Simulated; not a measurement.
# Angle-resolved view of monolayer Nb2CS2, part 4 of 4

Aim: the bands that angle-resolved photoemission would see on monolayer Nb2CS2, and the vacuum level.

DFT, LDA, plane-wave PAW, default files, scalar-relativistic.

So far, work function, upper face (eV): step 3 (relaxation) 6.13; step 4 (bands by layer) 5.84.

## (5) Core levels by total-energy differences

System of this step: Nb2CS2. The cell holds 20 atoms: 8 S, 8 Nb and 4 C. Its edges and angles: a = 6.548 Å, b = 6.548 Å, c = 20.263 Å, α = 90.0°, β = 90.0°, γ = 120.0°. It derives from Nb2CS2. How the cell was made: sheets cut from a layered crystal; 1 sheet. Regions: L1, 4 atoms (4 S); L2, 4 atoms (4 Nb); L3, 4 atoms (4 C); in, 4 atoms (4 Nb); rest, 4 atoms (4 S). Vacuum lies along c.

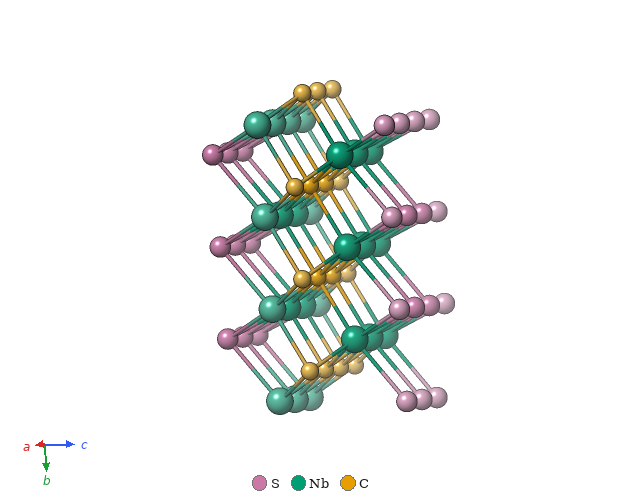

The cell of this step (sulfur pink, niobium teal, carbon orange). Some periodic images of atoms are drawn too.

One site of each element is chosen, so the run gives levels and no shifts between sites. Each chosen atom gets a core hole in a self-consistent pass of its own, in a cell repeated 2×2×1 to part the hole from its images.

File input.yaml:

```yaml
crystal:
  lattice:
    - [6.548, 0.0, 0.0]
    - [-3.274, 5.670734344, 0.0]
    - [0.0, 0.0, 20.2627666666]
  atoms:
    - { symbol: S, position: [0.1666666667, 0.3333333333, 0.6360542564] }
    - { symbol: S, position: [0.1666666667, 0.8333333333, 0.6360542564] }
    - { symbol: S, position: [0.6666666667, 0.3333333333, 0.6360542564] }
    - { symbol: S, position: [0.6666666667, 0.8333333333, 0.6360542564] }
    - { symbol: Nb, position: [0.0, 0.0, 0.556823575] }
    - { symbol: Nb, position: [0.0, 0.5, 0.556823575] }
    - { symbol: Nb, position: [0.5, 0.0, 0.556823575] }
    - { symbol: Nb, position: [0.5, 0.5, 0.556823575] }
    - { symbol: C, position: [0.3333333333, 0.1666666667, 0.5] }
    - { symbol: C, position: [0.3333333333, 0.6666666667, 0.5] }
    - { symbol: C, position: [0.8333333333, 0.1666666667, 0.5] }
    - { symbol: C, position: [0.8333333333, 0.6666666667, 0.5] }
    - { symbol: Nb, position: [0.1666666667, 0.3333333333, 0.443176425] }
    - { symbol: Nb, position: [0.1666666667, 0.8333333333, 0.443176425] }
    - { symbol: Nb, position: [0.6666666667, 0.3333333333, 0.443176425] }
    - { symbol: Nb, position: [0.6666666667, 0.8333333333, 0.443176425] }
    - { symbol: S, position: [0.0, 0.0, 0.3639457436] }
    - { symbol: S, position: [0.0, 0.5, 0.3639457436] }
    - { symbol: S, position: [0.5, 0.0, 0.3639457436] }
    - { symbol: S, position: [0.5, 0.5, 0.3639457436] }
kpoints:
  mp_grid: { grid: [6, 6, 1] }
scf:
  occupations: { method: fermi_dirac, width: 0.02 }
  n_extra_bands: 8
hamiltonian:
  xc: lda
  pseudopotentials: { kind: paw }
output:
  forces: true
  write_potential: true
  volumetric_format: []
  core_levels:
    shells: { Nb: "3d", C: "1s", S: "2p" }
    counted_from: fermi_level
    add_spin: always
```

Run with:

```sh
dft run input.yaml --threads 2 --pin off --max-ram 4096MiB --backend cpu --events-out ev --progress --plain --runs-dir out
```

Numbers of over 12 decimals in the logs are rounded to 6 here.

The program printed:

```text
[...]
Crystal: 20 atoms, lattice volume = 752.396 Å³
Basis set: ecut = 420 eV, 14635 PW (Γ)
Bands: 92, of which v1, the nominal top of the filled ones, is band 84 counted from 1 (83 counted from 0)
Symmetry: 48 space group operations
[...]
k-points: 7 of 36
[...]
SCF iter   1: F=—  HF=-43487.952354 eV  |F-HF|=—  |Δ(HF+E_count)|=         —  Δρ=4.35e-3  dr2=1.26e-1  ethr=1.77e-3  ⟨swp⟩=9.0  Hψ=3485  notcnv=0
[...]
SCF iter   8: F=-43487.939284 eV  HF=-43487.939284 eV  |F-HF|=3.88e-8  |Δ(HF+E_count)|=   3.23e-8  Δρ=1.91e-6  dr2=2.45e-8  ethr=5.95e-11  ⟨swp⟩=17.6  Hψ=6244  notcnv=0
SCF 1 converged in 8 iterations: F = -43487.939284 eV  dr2 = 2.45e-8
[...]
── core hole 1/3: 2p of S 0 ──
── 2p of S 0: 160.924 eV over the cell without the hole, in 12 iterations ──
── core hole 2/3: 3d of Nb 4 ──
── 3d of Nb 4: 202.797 eV over the cell without the hole, in 13 iterations ──
── core hole 3/3: 1s of C 8 ──
── 1s of C 8: 279.096 eV over the cell without the hole, in 12 iterations ──
SCF converged after 8 iterations
Free energy (F): -43487.939284 eV
[...]
Internal energy: -43487.916357 eV  (E = F + TS)
E sigma→0 (E₀):  -43487.927821 eV
Entropy (-TS):   -0.022927 eV (-1.146 meV/atom)
Fermi energy:    1.729525 eV
[...]
--- Forces (eV/Å), atoms counted from 1 ---
  atom   1  S      0.00000000    -0.00000000     0.03074785
  atom   2  S      0.00000000    -0.00000000     0.03074785
  atom   3  S      0.00000000    -0.00000000     0.03074785
  atom   4  S      0.00000000    -0.00000000     0.03074785
  atom   5  Nb     0.00000000    -0.00000000     0.36057663
  atom   6  Nb     0.00000000    -0.00000000     0.36057663
  atom   7  Nb     0.00000000    -0.00000000     0.36057663
  atom   8  Nb     0.00000000    -0.00000000     0.36057663
  atom   9  C      0.00000000     0.00000000    -0.00000000
  atom  10  C     -0.00000000     0.00000000     0.00000000
  atom  11  C     -0.00000000     0.00000000     0.00000000
  atom  12  C     -0.00000000     0.00000000    -0.00000000
  atom  13  Nb    -0.00000000     0.00000000    -0.36057663
  atom  14  Nb    -0.00000000     0.00000000    -0.36057663
  atom  15  Nb    -0.00000000     0.00000000    -0.36057663
  atom  16  Nb    -0.00000000     0.00000000    -0.36057663
  atom  17  S     -0.00000000     0.00000000    -0.03074785
  atom  18  S      0.00000000     0.00000000    -0.03074785
  atom  19  S     -0.00000000     0.00000000    -0.03074785
  atom  20  S     -0.00000000     0.00000000    -0.03074785
  max |Σ_I F_I| component: 1.73e-17 eV/Å
--- Band table (eV; the first three rows and the last of 7) ---
  k-point 0: bands = [... 80 lower, 0.4365, 0.7679, 0.7679, 1.6850, 1.6850, 1.7003, 3.2551, 3.2551, ... 4 higher]
  k-point 1: bands = [... 80 lower, 0.4487, 0.6424, 0.6424, 1.2633, 1.9158, 2.1523, 3.2687, 3.2747, ... 4 higher]
  k-point 2: bands = [... 80 lower, 0.2650, 0.7399, 1.1367, 1.1367, 2.1059, 2.5354, 2.6151, 2.6151, ... 4 higher]
  k-point 6: bands = [... 80 lower, 1.3109, 1.3109, 1.3109, 1.4552, 1.4552, 1.4552, 2.4625, 2.4625, ... 4 higher]
--- Core levels from the Fermi level (as output.core_levels.counted_from types it; a hole's nearest image at 6.5 Å) ---
  the holes have spin, as output.core_levels.add_spin types it
  atom         alike  shell      binding/eV   shift/eV difference/eV images/eV   SCF
  S 0              8     2p         160.924     +0.000       160.924         –    12
  Nb 4             8     3d         202.797     +0.000       202.797         –    13
  C 8              4     1s         279.096     +0.000       279.096         –    12
  the dataset of S with a 2p hole: scattering error 0.001 eV (0.001 eV in the local channel); free atom: scalar-relativistic, large and small components
  the two lines of S's 2p: 2p1/2 +0.804 eV and 2p3/2 -0.402 eV off its levels, 1 : 2 in strength
  the dataset of Nb with a 3d hole: scattering error 0.003 eV; free atom: scalar-relativistic, large and small components
  the two lines of Nb's 3d: 3d3/2 +1.656 eV and 3d5/2 -1.104 eV off its levels, 2 : 3 in strength
  the dataset of C with a 1s hole: scattering error 0.003 eV (0.001 eV in the local channel); free atom: scalar-relativistic, large and small components
```

Wall time 3.8 min (2 threads of Arm Neoverse V1, shared host); peak memory 1.6 GiB.

This step gave:

- free energy: -43487.9393 eV
- energy at zero smearing: -43487.9278 eV
- smearing term TS: 0.02293 eV
- Fermi energy: 1.730 eV
- symmetry operations: 48

Levels are total-energy differences with one electron taken from the core. The electron goes to the Fermi level, so the difference is a binding energy from E_F. The hole's nearest image is 6.5 Å away.

```csv
atom,region,shell,level (eV),shift (eV),j lines (eV),doubts
S1,layer 1,2p,160.92,-,161.73 / 160.52,-
Nb5,layer 2,3d,202.80,-,204.45 / 201.69,-
C9,layer 3,1s,279.10,-,-,-
```

Levels of p, d and f shells are means over their two j lines, weighted by degeneracy; the splitting comes from the atom's own solve. 

## (6) Before relaxation

System of this step: Nb2CS2. The cell holds 5 atoms: 2 S, 2 Nb and 1 C. Its edges and angles: a = 3.274 Å, b = 3.274 Å, c = 20.263 Å, α = 90.0°, β = 90.0°, γ = 120.0°. It derives from Nb2CS2. How the cell was made: sheets cut from a layered crystal; 1 sheet. Regions: L1, 1 atom (1 S); L2, 1 atom (1 Nb); L3, 1 atom (1 C); in, 1 atom (1 Nb); rest, 1 atom (1 S). Vacuum lies along c.

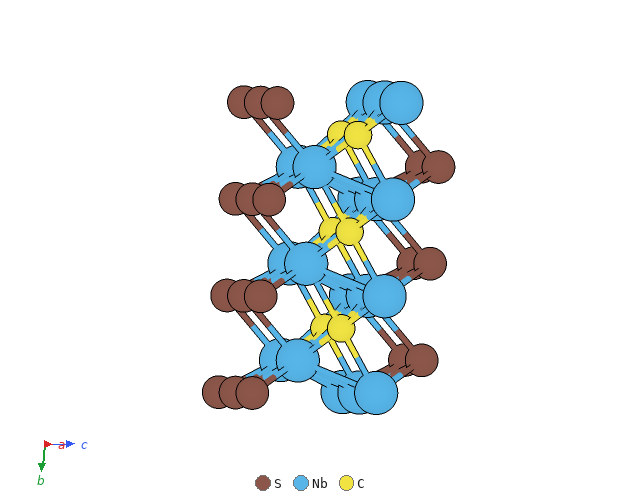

The cell of this step (sulfur brown, niobium blue, carbon yellow). Bonds to atoms that aren't drawn are left out. 2×3×1 cells are drawn. Some periodic images of atoms are drawn too.

The unrelaxed cell shows how much of the result comes from relaxation.

File input.yaml:

```yaml
crystal:
  lattice:
    - [3.274, 0.0, 0.0]
    - [-1.637, 2.835367172, 0.0]
    - [0.0, 0.0, 20.2627666666]
  atoms:
    - { symbol: S, position: [0.333333333, 0.666666667, 0.629862984] }
    - { symbol: Nb, position: [0.0, 0.0, 0.551107368] }
    - { symbol: C, position: [0.666666667, 0.333333333, 0.5] }
    - { symbol: Nb, position: [0.333333333, 0.666666667, 0.448892632] }
    - { symbol: S, position: [0.0, 0.0, 0.370137016] }
kpoints:
  mp_grid: { grid: [12, 12, 1] }
scf:
  occupations: { method: fermi_dirac, width: 0.02 }
  n_extra_bands: 8
hamiltonian:
  xc: lda
  pseudopotentials: { kind: paw }
output:
  forces: true
  write_potential: true
  volumetric_format: []
  efg: { contact_densities: true }
  dos:
    projected: true
    de: 0.05
    e_range: [-30, 12]
    method: { smearing: { sigma: 0.12, scheme: gaussian } }
  eigenstates:
    kpoints:
      - [0.33333333, 0.33333333, 0.0]
      - [0.31666667, 0.31666667, 0.0]
      - [0.3, 0.3, 0.0]
      - [0.28333333, 0.28333333, 0.0]
      - [0.26666667, 0.26666667, 0.0]
      - [0.25, 0.25, 0.0]
      # [... 40 more points ...]
      - [0.36666667, 0.26666667, 0.0]
      - [0.35, 0.3, 0.0]
    e_range: [-8.0, 6.0]
    unfold:
      supercell_matrix: [[1, 0, 0], [0, 1, 0], [0, 0, 1]]
      layers:
        axis: 3
        edges: [0.172731, 0.447845, 0.474446, 0.525554, 0.552155, 0.827269]
```

The program printed:

```text
[...]
Crystal: 5 atoms, lattice volume = 188.099 Å³
Basis set: ecut = 420 eV, 3763 PW (Γ)
Bands: 29, of which v1, the nominal top of the filled ones, is band 21 counted from 1 (20 counted from 0)
Symmetry: 12 space group operations
[...]
k-points: 19 of 144
[...]
SCF iter   1: F=—  HF=-10871.534472 eV  |F-HF|=—  |Δ(HF+E_count)|=         —  Δρ=5.05e-3  dr2=5.51e-2  ethr=1.77e-3  ⟨swp⟩=9.2  Hψ=3435  notcnv=0
[...]
SCF iter   6: F=-10871.528024 eV  HF=-10871.528024 eV  |F-HF|=8.90e-9  |Δ(HF+E_count)|=   8.83e-8  Δρ=3.19e-6  dr2=2.66e-8  ethr=2.38e-10  ⟨swp⟩=20.3  Hψ=5410  notcnv=0
SCF 1 converged in 6 iterations: F = -10871.528024 eV  dr2 = 2.66e-8
[...]
SCF converged after 6 iterations
Free energy (F): -10871.528024 eV
[...]
Internal energy: -10871.525839 eV  (E = F + TS)
E sigma→0 (E₀):  -10871.526931 eV
Entropy (-TS):   -0.002185 eV (-0.437 meV/atom)
Fermi energy:    1.383819 eV
[...]
--- Forces (eV/Å), atoms counted from 1 ---
  atom   1  S      0.00000000     0.00000000     0.58742939
  atom   2  Nb     0.00000000     0.00000000     3.13007393
  atom   3  C      0.00000000    -0.00000000     0.00000000
  atom   4  Nb    -0.00000000    -0.00000000    -3.13007393
  atom   5  S     -0.00000000    -0.00000000    -0.58742939
  max |Σ_I F_I| component: 1.33e-15 eV/Å
[...]
atom   1  S  V_zz =    -5.994714   η = 0.0000   by run symmetry: allowed
            electrostatic potential = -1627.710183 V   contact ρ = 19607.337154 e/Å³
  atom   2  Nb V_zz =    -3.424721   η = 0.0000   by run symmetry: allowed
            electrostatic potential = -6127.010809 V   contact ρ = 538576.631661 e/Å³
  atom   3  C  V_zz =    +0.243291   η = 0.0000   by run symmetry: allowed
            electrostatic potential = -408.796516 V   contact ρ = 853.148115 e/Å³
  atom   4  Nb V_zz =    -3.424721   η = 0.0000   by run symmetry: allowed
            electrostatic potential = -6127.010809 V   contact ρ = 538576.631661 e/Å³
  atom   5  S  V_zz =    -5.994714   η = 0.0000   by run symmetry: allowed
            electrostatic potential = -1627.710183 V   contact ρ = 19607.337154 e/Å³
--- Band table (eV; the first three rows and the last of 19) ---
  k-point 0: bands = [... 17 lower, -0.1775, 0.1671, 0.1671, 1.5898, 1.5898, 2.1557, 3.6827, 3.6827, ... 4 higher]
  k-point 1: bands = [... 17 lower, -0.3107, -0.0673, 0.2007, 1.1850, 1.7137, 2.3650, 3.6920, 3.8389, ... 4 higher]
  k-point 2: bands = [... 17 lower, -0.5919, -0.1154, 0.1274, 0.5089, 1.8329, 2.6253, 3.8025, 4.1840, ... 4 higher]
  k-point 18: bands = [... 17 lower, -1.7474, -1.5575, -1.5575, 1.9704, 1.9704, 2.1651, 4.5361, 4.5361, ... 4 higher]
```

Wall time 10 s (2 threads); peak memory 0.52 GiB.

This step gave:

| Item | Value |
| --- | --- |
| free energy | -10871.5280 eV |
| energy at zero smearing | -10871.5269 eV |
| smearing term TS | 0.002185 eV |
| Fermi energy | 1.384 eV |
| symmetry operations | 12 |
| share of occupied states in no projected shell | 0.008 of the occupied states in the window |
| DOS at the Fermi level | 1.453 states/eV/cell |
| work function, upper face | 6.161 eV |
| work function, lower face | 6.161 eV |

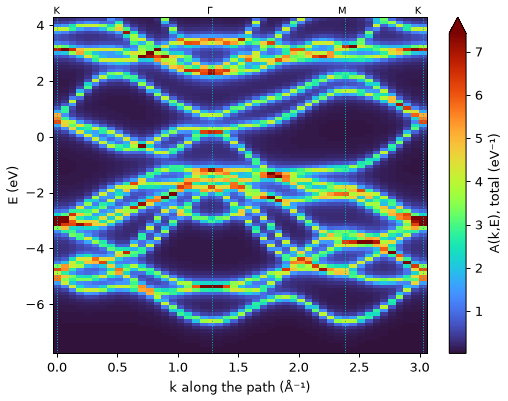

A(k,E), total over k along the path and E. Zero: Fermi level.

Peaks of A(k,E) at the labelled points: for each region the eleven nearest the zero at most, each over 6 % of that point's highest, and the highest may be left out; weight and spread sum the levels within three half widths or 0.3 eV, so near peaks share levels. Peaks of the spectral function, the first 40 of 82 rows:

```csv
point,weight on,E (eV),A (1/eV),weight near the peak,rms spread of levels (eV)
K,total,-5.06,8.51,3,0.125
K,total,-4.78,6.304,4,0.162
K,total,-3.14,12.99,5,0.095
K,total,-2.94,9.713,5,0.095
K,total,0.58,8.472,3,0.092
K,total,0.78,5.166,3,0.092
K,total,3.16,7.965,2,0
K,total,3.86,4.073,1,0
K,top,-5.06,1.716,0.804,0.132
K,top,-4.78,2.498,1.199,0.151
K,top,-3.12,4.234,1.782,0.096
K,top,-2.94,3.862,1.782,0.096
K,top,0.58,2.041,0.77,0.095
K,top,0.78,1.46,0.77,0.095
K,top,3.16,2.145,0.538,0
K,top,3.86,1.414,0.35,0
K,middle,-5.06,3.748,0.986,0.059
K,middle,-3.14,2.282,0.684,0.076
K,middle,0.58,2.106,0.69,0.086
K,middle,0.76,1.036,0.69,0.086
K,middle,3.16,1.059,0.266,0
K,middle,3.86,0.486,0.119,0
Γ,total,-6.58,3.996,1,0
Γ,total,-5.38,7.871,2,0
Γ,total,-2.98,4.064,1,0
Γ,total,-1.84,8.315,3,0.136
Γ,total,-1.56,4.996,3,0.136
Γ,total,-1.22,8.33,2,0
Γ,total,0.2,8.063,2,0
Γ,total,0.78,4.158,1,0
Γ,total,2.3,9.15,3,0.061
Γ,total,3.44,8.035,2,0
Γ,top,-6.58,0.948,0.238,0
Γ,top,-5.38,1.089,0.275,0
Γ,top,-2.98,1.809,0.448,0
Γ,top,-1.84,3.055,1.134,0.138
Γ,top,-1.56,1.912,1.134,0.138
Γ,top,-1.22,2.174,0.51,0
Γ,top,0.2,3.407,0.85,0
Γ,top,0.78,1.159,0.273,0
```

This run's widths, added to any smearing of the DOS itself: Gaussian 0.6 eV, Lorentzian 0.05 eV plus 0.03 an eV of depth. The intensity by binding energy, zero at the Fermi level; values in % of the maximum within 13 eV:

```csv
binding energy (eV),40.8 eV,250 eV,1486.7 eV,8047.8 eV
-1,0.769,0.766,0.682,0.238
0,16.4,15.0,13.3,3.29
1,40.1,45.8,36.3,9.39
2,78.8,96.2,78.0,22.7
3,67.2,69.2,57.7,16.0
4,89.5,72.8,64.0,17.4
5,90.4,62.2,57.4,17.4
6,44.4,28.3,28.8,12.1
7,5.79,4.09,4.20,1.91
8,1.63,1.44,1.64,1.03
9,1.72,1.77,2.17,1.61
10,6.64,6.98,7.99,5.70
11,37.6,38.2,41.9,28.4
12,32.7,52.4,89.7,88.5
13,13.8,25.7,46.2,50.2
14,2.27,4.07,7.18,7.93
15,0.772,1.18,1.95,1.97
```

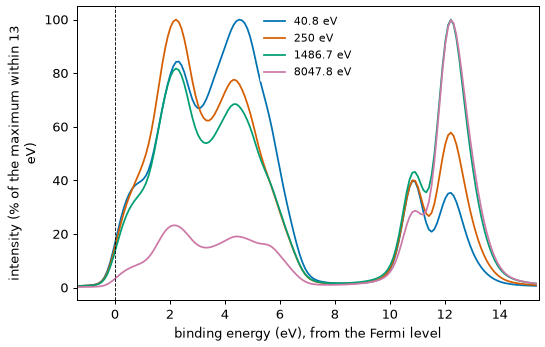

Intensity, plotted against binding energy.

The planar mean, electrostatic potential oscillates, so the rows of the table below give means over windows of 2 Å about each position, cut where the curve ends. Its maxima inside the range that stand out by 2 % of the span (Å: eV): 8.2: -5.51, 10.1: -11.8, 12.1: -5.51. Its minima: 7.7: -7.16, 9.1: -18.4, 11.1: -18.4, 12.5: -7.16.

From the Fermi level. Table of planar mean, electrostatic potential by z; means over each step:

```csv
z (Å),"planar mean, electrostatic potential (eV)"
0,6.16
2,6.16
4,6.16
6,4.56
8,-8.25
10,-14.3
12,-10.0
14,3.16
16,6.15
18,6.16
20,6.16
```

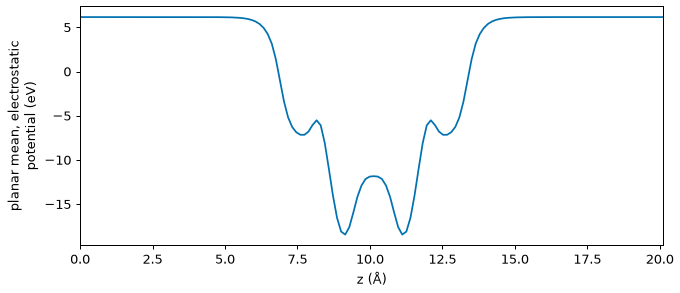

Planar mean, electrostatic potential against z.

Spectra as before, but with a recipe of its own (widths, and in some runs the light), which changes peak heights and what is resolved: Gaussian 0.6 eV, Lorentzian 0.05 eV plus 0.03 times the binding energy, unpolarised light, analyser at 54.7°, emission 0° from the normal, Fermi edge at 300 K; some photon energies differ too.

Levels are drawn here with a half width of 0.08 eV, so heights of A(k,E) don't compare between steps with other widths.

The two runs compared:

```csv
quantity,this run,base run,difference
"work function, upper face (eV)",6.1607,5.8367,0.324
"work function, lower face (eV)",6.1607,5.8367,0.324
DOS at the Fermi level (states/eV/cell),1.4529,2.2993,-0.846
```

One result that differs is the work function, upper face, 6.16 eV against 5.84 eV.

## (7) Summary of results

| Quantity | Value |
| --- | --- |
| work function | 5.84 eV |

**Reading.** The Fermi level of monolayer Nb2CS2 lies 5.84 eV below the vacuum. At 1486.7 eV the valence spectrum has its highest listed peaks within 13 eV at 0.6 eV (Nb 4d), 2.3 eV (Nb 4d), 4.5 eV (Nb 4d), 10.9 eV (mixed, Nb 4d leading) and 12.4 eV (S 3s). The shell named is the one with most of the intensity, cross sections included, not always the one with most states there. In the main run, from 1486.7 eV towards hard X-rays the S 3s share grows by 23 points, as its cross section falls more slowly with photon energy than those of the shells it gains on. With the starting positions, the work function moves from 5.84 to 6.16 eV. The run has no spin polarisation and ends without a clear gap; magnetic or distorted states weren't searched for. The in-plane lattice is the parent's, not this functional's own. Small or evenly spaced maxima in the DOS and spectra can be ripples of the k-mesh.

[Logs are printed without paths, hosts, clocks, repeated set-up lines and the standing remarks that a program may print on its own settings, such as how far it seeks lower states.]

[Hosts, paths, dates, database ids (printed as entryN), source tags and the programs' standing remarks are cut or masked in the printed files.]

[Maps of the electrostatic potential energy from the program leave out the sawtooth potential of an applied field or a dipole correction, so their vacuum need not be flat; work functions include it.]
